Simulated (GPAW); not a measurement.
**Magnetic state of EuGa4 from several starts**

Wanted: the moments of EuGa4 and the energy of each order that was tried.

Program: GPAW 26.7.0. Level of theory: PBE with U = 6 eV on Eu f; plane waves with GPAW's PAW setups, scalar-relativistic. Results are calculated unless marked as measured.

**Measured values to reproduce.**

For EuGa4, BaAl4-type tetragonal (Ga self-flux grown single crystal, 4.5 K), “Magnetic structure of divalent europium compound EuGa4 studied by single crystal time-of-flight neutron diffraction” (2016, arxiv:1607.02239) gives, by single-crystal TOF neutron diffraction refinement: moment (ordered moment per Eu, within the basal plane) 6.4 ± 0.2 μB [measured at 4.5 K, not extrapolated to zero; Eu2+ form factor assumed, two-domain model …].

The database entry behind the starting cell differs from later determinations by our own check (about 0.5 % long), so it need not match the best structure at ambient conditions.

## (1) Set-up

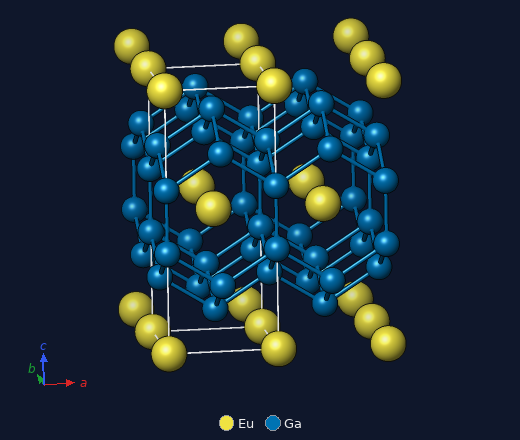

The cell as given, slightly off an axis (europium yellow, gallium blue). 2×2×1 cells are drawn. This picture shows the conventional cell, with its axes. Some periodic images of atoms are drawn too.

## (2) Run 1 (ferro +)

The parallel start comes first: it fits the smallest cell, keeps the most symmetry and shows whether parallel moments form. A Hubbard term is added for the open shell, at a value in common use.

Input file order1.py:

```python
import json
import numpy as np
from ase import Atoms
from ase.parallel import paropen, parprint
from gpaw import GPAW

atoms = Atoms(['Eu', 'Ga', 'Ga', 'Ga', 'Ga'],
    cell=[[-2.21, 2.21, 5.36],
         [2.21, -2.21, 5.36],
         [2.21, 2.21, -5.36]],
    scaled_positions=[[0.0, 0.0, 0.0],
         [0.75, 0.25, 0.5],
         [0.25, 0.75, 0.5],
         [0.38, 0.38, 0.0],
         [0.62, 0.62, 0.0]],
    pbc=True,
    magmoms=[7.0, 0.0, 0.0, 0.0, 0.0])
atoms.calc = GPAW(mode={'name': 'pw', 'ecut': 700},
    xc='PBE',
    kpts={'size': (10, 10, 10), 'gamma': True},
    occupations={'name': 'fermi-dirac', 'width': 0.05},
    convergence={'density': 1e-05, 'energy': 1e-05},
    maxiter=200,
    setups={'Eu': ':f,6.0'},
    symmetry={'tolerance': 1e-4},
    txt='order1.txt')
e = atoms.get_potential_energy(force_consistent=True)
res = {'free_energy': e, 'energy_sigma0': atoms.get_potential_energy(), 'fermi_energy': atoms.calc.get_fermi_level()}
res['moments'] = atoms.get_magnetic_moments().tolist()
res['total'] = atoms.get_magnetic_moment()
parprint('site moments (muB):', np.round(res['moments'], 3))
parprint(f"total moment: {res['total']:.3f} muB")
parprint(f'free energy: {e:.6f} eV')
atoms.calc.write('order1.gpw')
with paropen('results.json', 'w') as f:
    json.dump(res, f)
```

Started as:

```sh
> OMP_NUM_THREADS=1 mpirun -n 4 gpaw python order1.py > order1.log
```

What it wrote:

```text
site moments (muB): [ 6.791 -0.01  -0.01  -0.014 -0.014]
total moment: 7.022 muB
free energy: -23.574714 eV

--- order1.txt ---
Input parameters:
  mode=PW(ecut=700),
  convergence={'density': 1e-05, 'energy': 1e-05},
  kpts=MonkhorstPack(size=(10, 10, 10), gamma=True),
  maxiter=200,
  occupations=Occupations(name='fermi-dirac', width=0.05),
  setups={'Eu': ':f,6.0'},
  symmetry=Symmetry(tolerance=0.0001),
  xc=XC(name='PBE')

Diagonalizing LCAO Hamiltonian
Converting LCAO to pw mode

       Ga

       Ga
         Ga
            Ga

       Eu

Atoms  # Å, Bohr magnetons
|   | symbol |        x |         y |        z |    initial magnetic moments |
|---|--------|----------|-----------|----------|-----------------------------|
| 0 |     Eu | 0.000000 |  0.000000 | 0.000000 | ( 0.0000,  0.0000,  7.0000) |
| 1 |     Ga | 0.000000 |  2.210000 | 2.680000 | ( 0.0000,  0.0000,  0.0000) |
| 2 |     Ga | 2.210000 |  0.000000 | 2.680000 | ( 0.0000,  0.0000,  0.0000) |
| 3 |     Ga | 0.000000 | -0.000000 | 4.073600 | ( 0.0000,  0.0000,  0.0000) |
| 4 |     Ga | 0.000000 | -0.000000 | 6.646400 | ( 0.0000,  0.0000,  0.0000) |

Unit cell  # Å
| periodic |         x |         y |         z |  lengths |     angles |
|----------|-----------|-----------|-----------|----------|------------|
|      yes | -2.210000 |  2.210000 |  5.360000 | 6.204660 | 138.267956 |
|      yes |  2.210000 | -2.210000 |  5.360000 | 6.204660 | 138.267956 |
|      yes |  2.210000 |  2.210000 | -5.360000 | 6.204660 |  60.492858 |

Number of symmetries: 16

BZ-sampling:
  Number of BZ points: 1000
  Number of IBZ points: 102

  Monkhorst-Pack size: [10, 10, 10]
  Monkhorst-Pack shift: [0.05, 0.05, 0.05]

K-points  # in reciprocal-cell coordinates
|     |                                coordinates |     weight |
|-----|--------------------------------------------|------------|
|   0 | (  0.00000000,   0.00000000,   0.00000000) | 0.00100000 |
|   1 | (  0.10000000,  -0.10000000,   0.00000000) | 0.00400000 |
|   2 | (  0.10000000,  -0.10000000,   0.10000000) | 0.00400000 |
|   3 | (  0.10000000,   0.00000000,   0.00000000) | 0.00800000 |
|   4 | (  0.10000000,   0.10000000,  -0.10000000) | 0.00200000 |
|   5 | (  0.20000000,  -0.20000000,   0.00000000) | 0.00400000 |
|   6 | (  0.20000000,  -0.20000000,   0.10000000) | 0.00800000 |
|   7 | (  0.20000000,  -0.20000000,   0.20000000) | 0.00400000 |
|   8 | (  0.20000000,  -0.10000000,   0.00000000) | 0.01600000 |
|   9 | (  0.20000000,  -0.10000000,   0.10000000) | 0.00800000 |
| ... |                                            |            |
| 101 | (  0.50000000,   0.50000000,   0.50000000) | 0.00100000 |

Plane wave coefficients: 4443
Cutoff: 700.0 eV

Spin-components: 2 (collinear spins)
Bands:           26
Projectors:      28
Spin-degeneracy: 1
Datatype:        complex128

Parallelization:
  kpt:    4
  domain: 1
  band:   1

Density:
  Valence electrons: 29.0
  Components: 2
  Grid points: [40 40 40]
  Charge: 0.0  # |e|

Potential:
  Grid points: [40 40 40]

species:
  Eu:
    name:    Europium
    Z:       63.0
    valence: 17
    core:    46
    charge:  0.0  # [|e|]
    Hubbard: {U: 6.0,  # eV
              l: 3,
              scale: True}
    compensation charges:
      type: gauss
      rc: 0.35  # [Å]
      lmax: 2
    cutoffs:
      filter: 1.17  # [Å]
      core: 1.91  # [Å]
    projectors
    | kind |    occ | energy [eV] | rcut [Å] |
    |------|--------|-------------|----------|
    |   5s |  2.000 |     -44.666 |    1.164 |
    |   6s |  2.000 |      -3.623 |    1.164 |
    |   5p |  6.000 |     -23.775 |    1.164 |
    |   6p |  0.000 |      -1.197 |    1.164 |
    |   5d |  0.000 |      -1.557 |    1.164 |
    |   4f |  7.000 |      -2.712 |    1.164 |
    |    d |        |      25.654 |    1.164 |
    |    f |        |      24.500 |    1.164 |

    Using partial waves for Eu as LCAO basis

  Ga:
    name:    Gallium
    Z:       31.0
    valence: 3
    core:    28
    charge:  0.0  # [|e|]
    compensation charges:
      type: gauss
      rc: 0.37  # [Å]
      lmax: 2
    cutoffs:
      filter: 2.06  # [Å]
      core: 4.17  # [Å]
    projectors
    | kind |    occ | energy [eV] | rcut [Å] |
    |------|--------|-------------|----------|
    |   4s |  2.000 |      -8.945 |    1.164 |
    |   4p |  1.000 |      -2.580 |    1.164 |
    |    s |        |      18.266 |    1.164 |
    |    p |        |      24.631 |    1.164 |
    |    d |        |       0.000 |    1.164 |

    Using partial waves for Ga as LCAO basis

Reference energy: -506619.497728  # eV

eigensolver:
  PPCG
  Converge bands: occupied
  niter=2

density mixing:
  MSR1-Mixer
  Pratt-step length: 0.05
  Maximum mixing coefficient: 0.75
  Old densities: 10
  SVD Regularization: 0.005
  Good broyden scale: 1.0
  Trust region scale: 1.0
  Backstep threshold: 4.0
  History deletion threshold: 6.0
  Fourier metric: weight=20.0, sigma=0.015

occupation numbers:
  Fermi-Dirac:
    width: 0.0500  # eV

poisson solver:
  ecut: 5600.0  # eV

xc functional:
  name: PBE with 2 nearest neighbor stencil

convergence criteria:
- Maximum integral of absolute [dens]ity change: 1e-05 electrons / valence electron
- Maximum [total energy] change in last 3 cyles: 1e-05 eV / valence electron
- Maximum integral of absolute [eigenst]ate change: 4e-08 eV^2 / valence electron
maximum number of iterations: 200

SCF iterations
|iter     |      energy | eigst |  dens |  magmom |
|---------|-------------|-------|-------|---------|
|iter:   1|       0s |  -23.624448 | +0.19 |       |  +7.0114|
|iter:   2|      17s |  -23.613414 | -2.01 | -1.14 |  +7.0110|
|iter:   3|      33s |  -23.597260 | -2.27 | -1.17 |  +7.0317|
|iter:   4|      50s |  -23.593083 | -1.76 | -1.76 |  +7.0153|
|iter:   5|      67s |  -23.568937 | -2.59 | -1.97 |  +7.0222|
|iter:   6|      84s |  -23.568890 | -3.80 | -2.70 |  +7.0226|
|iter:   7|     101s |  -23.568933c| -4.56 | -2.96 |  +7.0222|
|iter:   8|     118s |  -23.568938c| -5.92 | -3.43 |  +7.0218|
|iter:   9|     135s |  -23.568938c| -6.69 | -4.00 |  +7.0217|
|iter:  10|     152s |  -23.568938c| -7.21 | -4.44 |  +7.0217|
|iter:  11|     160s |  -23.568938c| -7.86c| -4.89 |  +7.0217|
|iter:  12|     168s |  -23.568938c| -8.21c| -5.34c|  +7.0217|

Converged in 12 steps
Energy contributions relative to reference atoms: (reference = -506619.497728)

Energy contributions:
  Kinetic:          86.708289
  Coulomb:         -70.490740
  Zero:             -0.481404
  External:          0.000000
  Xc:              -39.299307
  Entropy:          -0.011552
  Spinorbit:         0.000000
  ----------------------------
  Free energy:     -23.574714
  Extrapolated:    -23.568938

dipole moment: (-12.117269, -12.117269, -29.388490)  # |e|*Ang

Total magnetic moment: (0.000000, 0.000000, 7.021744)

Local magnetic moments
|        x |        y |         z |
|----------|----------|-----------|
| 0.000000 | 0.000000 |  6.791306 |  # Eu   0
| 0.000000 | 0.000000 | -0.010358 |  # Ga   1
| 0.000000 | 0.000000 | -0.010358 |  # Ga   2
| 0.000000 | 0.000000 | -0.013648 |  # Ga   3
| 0.000000 | 0.000000 | -0.013648 |  # Ga   4

Fermi level: 7.289
Eigenvalues  # (at kpt = [0.000, 0.000, 0.000])
| band index |      eig [eV] | occ [0-1] |      eig [eV] | occ [0-1] |
|------------|---------------|-----------|---------------|-----------|
|          0 |       -33.068 |     1.000 |       -29.910 |     1.000 |
|        ... |               |           |               |           |
|          7 |         4.367 |     1.000 |         4.465 |     1.000 |
|          8 |         4.762 |     1.000 |         4.807 |     1.000 |
|          9 |         4.762 |     1.000 |         4.807 |     1.000 |
|         10 |         5.550 |     1.000 |         7.219 |     0.801 |
|         11 |         5.550 |     1.000 |         7.998 |     0.000 |
|         12 |         5.599 |     1.000 |         7.998 |     0.000 |
|         13 |         5.599 |     1.000 |         8.677 |     0.000 |
|         14 |         5.615 |     1.000 |        10.610 |     0.000 |
|         15 |         5.627 |     1.000 |        11.311 |     0.000 |
|         16 |         5.746 |     1.000 |        12.460 |     0.000 |
|         17 |         6.891 |     1.000 |        12.895 |     0.000 |
|         18 |         8.067 |     0.000 |        12.895 |     0.000 |
|         19 |         8.067 |     0.000 |        13.011 |     0.000 |
|         20 |         8.486 |     0.000 |        13.011 |     0.000 |
|         21 |        10.291 |     0.000 |        14.108 |     0.000 |
|        ... |               |           |               |           |
|         25 |        12.016 |     0.000 |        15.971 |     0.000 |

No gap
No difference between direct/indirect transitions
```

The job ended after 3.2 min (4 MPI ranks of Arm Neoverse V1, shared host; peak memory 1.8 GiB).

Spin moment in the augmentation sphere by atom:

```tsv
atom	spin moment in the augmentation sphere (μB)
Eu1	6.79
Ga2	-0.01
Ga3	-0.01
Ga4	-0.01
Ga5	-0.01
```

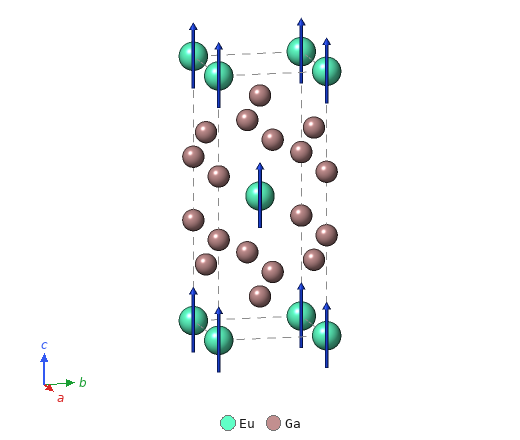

Spin moment in the augmentation sphere as arrows, the longest 6.79 μB. Up and down stand for the sign. Arrows give size and sign along the axis of quantisation, drawn up and down the page. Some periodic images of atoms are drawn too.

This step gave:

```yaml
magnetization: 7.022 μB
final_state: ferromagnetic
```

After 12 cycles the largest moment stands at 6.79 μB.

## (3) Run 2 (antiferro q=(0,1/2,0) +-)

Reversing part of the moments tests the sign of the couplings between them.

This order needs a doubled cell of 10 atoms. Its mesh is chosen so that both cells sample the same points.

Input file order2.py:

```python
import json
import numpy as np
from ase import Atoms
from ase.parallel import paropen, parprint
from gpaw import GPAW

atoms = Atoms(['Eu', 'Eu', 'Ga', 'Ga', 'Ga', 'Ga', 'Ga', 'Ga', 'Ga', 'Ga'],
    cell=[[-2.21, 2.21, 5.36],
         [4.42, -4.42, 10.72],
         [2.21, 2.21, -5.36]],
    scaled_positions=[[0.0, 0.0, 0.0],
         [0.0, 0.5, 0.0],
         [0.75, 0.125, 0.5],
         [0.75, 0.625, 0.5],
         [0.25, 0.375, 0.5],
         [0.25, 0.875, 0.5],
         [0.38, 0.19, 0.0],
         [0.38, 0.69, 0.0],
         [0.62, 0.31, 0.0],
         [0.62, 0.81, 0.0]],
    pbc=True,
    magmoms=[7.0, -7.0, 0.0, 0.0, 0.0, 0.0, 0.0, 0.0, 0.0, 0.0])
atoms.calc = GPAW(mode={'name': 'pw', 'ecut': 700},
    xc='PBE',
    kpts={'size': (10, 5, 10), 'gamma': True},
    occupations={'name': 'fermi-dirac', 'width': 0.05},
    convergence={'density': 1e-05, 'energy': 1e-05},
    maxiter=200,
    setups={'Eu': ':f,6.0'},
    symmetry={'tolerance': 1e-4},
    txt='order2.txt')
e = atoms.get_potential_energy(force_consistent=True)
res = {'free_energy': e, 'energy_sigma0': atoms.get_potential_energy(), 'fermi_energy': atoms.calc.get_fermi_level()}
res['moments'] = atoms.get_magnetic_moments().tolist()
res['total'] = atoms.get_magnetic_moment()
parprint('site moments (muB):', np.round(res['moments'], 3))
parprint(f"total moment: {res['total']:.3f} muB")
parprint(f'free energy: {e:.6f} eV')
atoms.calc.write('order2.gpw')
with paropen('results.json', 'w') as f:
    json.dump(res, f)
```

Started as:

```sh
> OMP_NUM_THREADS=1 mpirun -n 4 gpaw python order2.py > order2.log
```

What it wrote:

```text
site moments (muB): [ 6.794e+00 -6.794e+00 -1.000e-03  1.000e-03  1.000e-03 -1.000e-03
 -0.000e+00  0.000e+00  0.000e+00 -0.000e+00]
total moment: 0.000 muB
free energy: -47.150427 eV

--- order2.txt ---
Input parameters:
  mode=PW(ecut=700),
  convergence={'density': 1e-05, 'energy': 1e-05},
  kpts=MonkhorstPack(size=(10, 5, 10), gamma=True),
  maxiter=200,
  occupations=Occupations(name='fermi-dirac', width=0.05),
  setups={'Eu': ':f,6.0'},
  symmetry=Symmetry(tolerance=0.0001),
  xc=XC(name='PBE')

Diagonalizing LCAO Hamiltonian
Converting LCAO to pw mode

             Ga

             Gaa
                  Ga
        Ga

        GaGa Eu

              Ga

        Eu

Atoms  # Å, Bohr magnetons
|   | symbol |        x |         y |         z |    initial magnetic moments |
|---|--------|----------|-----------|-----------|-----------------------------|
| 0 |     Eu | 0.000000 |  0.000000 |  0.000000 | ( 0.0000,  0.0000,  7.0000) |
| 1 |     Eu | 2.210000 | -2.210000 |  5.360000 | ( 0.0000,  0.0000, -7.0000) |
| 2 |     Ga | 0.000000 |  2.210000 |  2.680000 | ( 0.0000,  0.0000,  0.0000) |
| 3 |     Ga | 2.210000 |  0.000000 |  8.040000 | ( 0.0000,  0.0000,  0.0000) |
| 4 |     Ga | 2.210000 |  0.000000 |  2.680000 | ( 0.0000,  0.0000,  0.0000) |
| 5 |     Ga | 4.420000 | -2.210000 |  8.040000 | ( 0.0000,  0.0000,  0.0000) |
| 6 |     Ga | 0.000000 | -0.000000 |  4.073600 | ( 0.0000,  0.0000,  0.0000) |
| 7 |     Ga | 2.210000 | -2.210000 |  9.433600 | ( 0.0000,  0.0000,  0.0000) |
| 8 |     Ga | 0.000000 | -0.000000 |  6.646400 | ( 0.0000,  0.0000,  0.0000) |
| 9 |     Ga | 2.210000 | -2.210000 | 12.006400 | ( 0.0000,  0.0000,  0.0000) |

Unit cell  # Å
| periodic |         x |         y |         z |   lengths |     angles |
|----------|-----------|-----------|-----------|-----------|------------|
|      yes | -2.210000 |  2.210000 |  5.360000 |  6.204660 | 138.267956 |
|      yes |  4.420000 | -4.420000 | 10.720000 | 12.409319 | 138.267956 |
|      yes |  2.210000 |  2.210000 | -5.360000 |  6.204660 |  60.492858 |

Number of symmetries: 2

BZ-sampling:
  Number of BZ points: 500
  Number of IBZ points: 252

  Monkhorst-Pack size: [10, 5, 10]
  Monkhorst-Pack shift: [0.05, 0.0, 0.05]

Plane wave coefficients: 8844
Cutoff: 700.0 eV

Spin-components: 2 (collinear spins)
Bands:           39
Projectors:      56
Spin-degeneracy: 1
Datatype:        complex128

Parallelization:
  kpt:    4
  domain: 1
  band:   1

Density:
  Valence electrons: 58.0
  Components: 2
  Grid points: [40 80 40]
  Charge: 0.0  # |e|

Potential:
  Grid points: [40 80 40]

[... setups left out ...]
Reference energy: -1013238.995455  # eV

eigensolver:
  PPCG
  Converge bands: occupied
  niter=2

density mixing:
  MSR1-Mixer
  Pratt-step length: 0.05
  Maximum mixing coefficient: 0.75
  Old densities: 10
  SVD Regularization: 0.005
  Good broyden scale: 1.0
  Trust region scale: 1.0
  Backstep threshold: 4.0
  History deletion threshold: 6.0
  Fourier metric: weight=20.0, sigma=0.015

occupation numbers:
  Fermi-Dirac:
    width: 0.0500  # eV

poisson solver:
  ecut: 5600.0  # eV

xc functional:
  name: PBE with 2 nearest neighbor stencil

convergence criteria:
- Maximum integral of absolute [dens]ity change: 1e-05 electrons / valence electron
- Maximum [total energy] change in last 3 cyles: 1e-05 eV / valence electron
- Maximum integral of absolute [eigenst]ate change: 4e-08 eV^2 / valence electron
maximum number of iterations: 200

SCF iterations
|iter     |      energy | eigst |  dens |  magmom |
|---------|-------------|-------|-------|---------|
|iter:   1|       0s |  -47.233056 | +0.73 |       |  +0.0000|
|iter:   2|     140s |  -47.226909 | -1.48 | -1.15 |  +0.0000|
|iter:   3|     281s |  -47.208561 | -0.92 | -1.17 |  +0.0000|
|iter:   4|     421s |  -47.159114 | -1.05 | -1.64 |  +0.0000|
|iter:   5|     560s |  -47.138322 | -2.06 | -1.92 |  +0.0000|
|iter:   6|     698s |  -47.138786 | -3.33 | -2.52 |  +0.0000|
|iter:   7|     838s |  -47.138837c| -4.25 | -2.99 |  +0.0000|
|iter:   8|     978s |  -47.138864c| -4.91 | -3.23 |  +0.0000|
|iter:   9|    1118s |  -47.138867c| -5.85 | -3.83 |  -0.0000|
|iter:  10|    1259s |  -47.138868c| -6.29 | -4.11 |  +0.0000|
|iter:  11|    1330s |  -47.138868c| -7.34 | -4.60 |  -0.0000|
|iter:  12|    1466s |  -47.138868c| -8.03c| -5.17c|  +0.0000|

Converged in 12 steps
Energy contributions relative to reference atoms: (reference = -1013238.995455)

Energy contributions:
  Kinetic:         173.640217
  Coulomb:        -141.161740
  Zero:             -0.966401
  External:          0.000000
  Xc:              -78.639385
  Entropy:          -0.023117
  Spinorbit:         0.000000
  ----------------------------
  Free energy:     -47.150427
  Extrapolated:    -47.138868

dipole moment: (-35.560439, -35.560180, -31.303751)  # |e|*Ang

Total magnetic moment: (0.000000, 0.000000, 0.000000)

Local magnetic moments
|        x |        y |         z |
|----------|----------|-----------|
| 0.000000 | 0.000000 |  6.793992 |  # Eu   0
| 0.000000 | 0.000000 | -6.793992 |  # Eu   1
| 0.000000 | 0.000000 | -0.000823 |  # Ga   2
| 0.000000 | 0.000000 |  0.000823 |  # Ga   3
| 0.000000 | 0.000000 |  0.000823 |  # Ga   4
| 0.000000 | 0.000000 | -0.000823 |  # Ga   5
| 0.000000 | 0.000000 | -0.000225 |  # Ga   6
| 0.000000 | 0.000000 |  0.000225 |  # Ga   7
| 0.000000 | 0.000000 |  0.000225 |  # Ga   8
| 0.000000 | 0.000000 | -0.000225 |  # Ga   9

Fermi level: 7.286
Eigenvalues  # (at kpt = [0.000, 0.000, 0.000])
| band index |      eig [eV] | occ [0-1] |      eig [eV] | occ [0-1] |
|------------|---------------|-----------|---------------|-----------|
|          0 |       -33.061 |     1.000 |       -33.061 |     1.000 |
|        ... |               |           |               |           |
|         21 |         5.601 |     1.000 |         5.601 |     1.000 |
|         22 |         5.605 |     1.000 |         5.605 |     1.000 |
|         23 |         5.612 |     1.000 |         5.612 |     1.000 |
|         24 |         5.679 |     1.000 |         5.679 |     1.000 |
|         25 |         5.840 |     1.000 |         5.840 |     1.000 |
|         26 |         7.010 |     0.996 |         7.010 |     0.996 |
|         27 |         7.039 |     0.993 |         7.039 |     0.993 |
|         28 |         7.080 |     0.984 |         7.080 |     0.984 |
|         29 |         7.430 |     0.053 |         7.430 |     0.053 |
|         30 |         7.782 |     0.000 |         7.782 |     0.000 |
|         31 |         7.966 |     0.000 |         7.966 |     0.000 |
|         32 |         8.034 |     0.000 |         8.034 |     0.000 |
|         33 |         8.131 |     0.000 |         8.131 |     0.000 |
|         34 |         8.586 |     0.000 |         8.586 |     0.000 |
|         35 |         9.040 |     0.000 |         9.040 |     0.000 |
|         36 |        10.441 |     0.000 |        10.441 |     0.000 |
|        ... |               |           |               |           |
|         38 |        11.217 |     0.000 |        11.217 |     0.000 |

No gap
No difference between direct/indirect transitions
```

It took 28 min on 4 MPI ranks; peak memory 5.6 GiB.

Spin moment in the augmentation sphere by atom:

```tsv
atom	spin moment in the augmentation sphere (μB)
Eu1	6.79
Eu2	-6.79
Ga3	0.00
Ga4	0.00
Ga5	0.00
Ga6	0.00
Ga7	0.00
Ga8	0.00
Ga9	0.00
Ga10	0.00
```

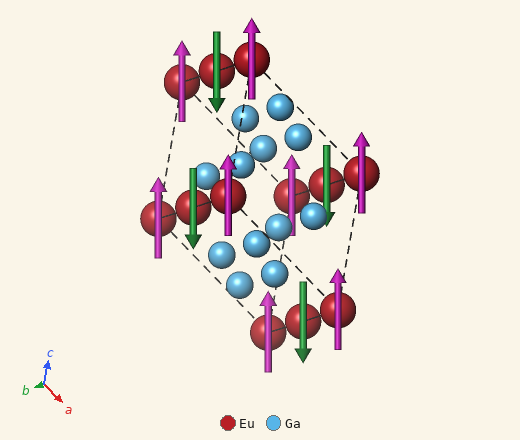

Spin moment in the augmentation sphere as arrows, the longest 6.79 μB. Up and down stand for the sign. Arrows give size and sign along the axis of quantisation, drawn up and down the page. The two directions have two colours. Some periodic images of atoms are drawn too.

This step gave:

```
magnetization : 0 μB
final state   : antiferromagnetic
```

It lies 0.499 meV a seeded atom under the first start, and its largest moment is 6.79 μB against 6.79 μB.

(Continued in part 2 of 2.)

[Logs and program files are shortened in this print: banners, set-up blocks, solver, clock and traceback lines can be left out without a mark of their own.]

[Logs are printed without paths, hosts, clocks, repeated set-up lines and the standing remarks that a program may print on its own settings, such as how far it seeks lower states.]

[Hosts, paths, dates, database ids (printed as entryN), source tags and the programs' standing remarks are cut or masked in the printed files.]

[Where a cell is said to come from a database of computed structures, the database is the Materials Project.]
